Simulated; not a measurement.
# From density of states to photoemission: Sb₂S₃

Stibnite (Sb₂S₃), orthorhombic, space group Pnma (No. 62), a = 11.311 Å, b = 3.839 Å and c = 11.223 Å. Calculated with the RPBE functional (a plane-wave cutoff of 420 eV and 2 × 6 × 2 k-points); the density of states was taken on 4 × 10 × 4 k-points. Each shell's density of states is weighted with its atomic cross section and its angular factor (linearly polarised light, analyser at 0°) and broadened (Gaussian of 0.35 eV, Lorentzian of 0.2 eV).

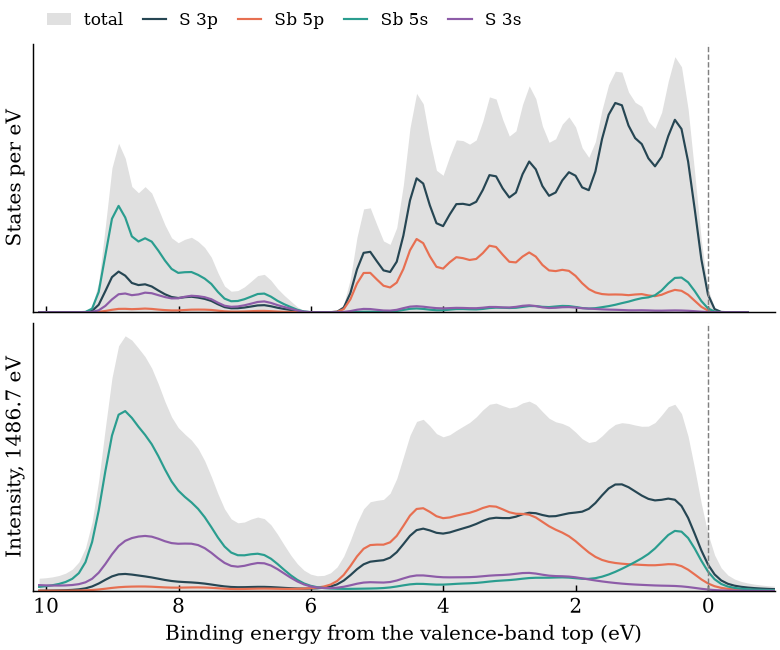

Of the filled states in the plot 62 % are S 3p, but they give 32 % of the intensity that these states yield at 1486.7 eV, since their cross section per electron is small. In the plot the spectrum peaks at 0.5 eV (S 3p, 49 %), 2.7 eV (a mix, S 3p first with 42 %), 4.3 eV (Sb 5p, 49 %), 6.8 eV (Sb 5s, 51 %) and 8.8 eV (Sb 5s, 71 %). Other strong lines lie outside the plot: S 3s at 12.0 eV and Sb 4d at 29.1 eV. Measured levels of such inner shells lie deeper. Spin–orbit coupling, left out here, splits the Sb 4d line.

Measured spectra hold satellites and a background too, and their peaks are shifted by self-energy effects. The run has no spin–orbit coupling, which matters for Sb.

The run (SCF, bands and DOS, RPBE, Sb2S3, 20 atoms, k-mesh 2×6×2, cutoff 420 eV, dense mesh 4×10×4) took 4.7 min on 2 threads of Arm Neoverse V2, shared host.
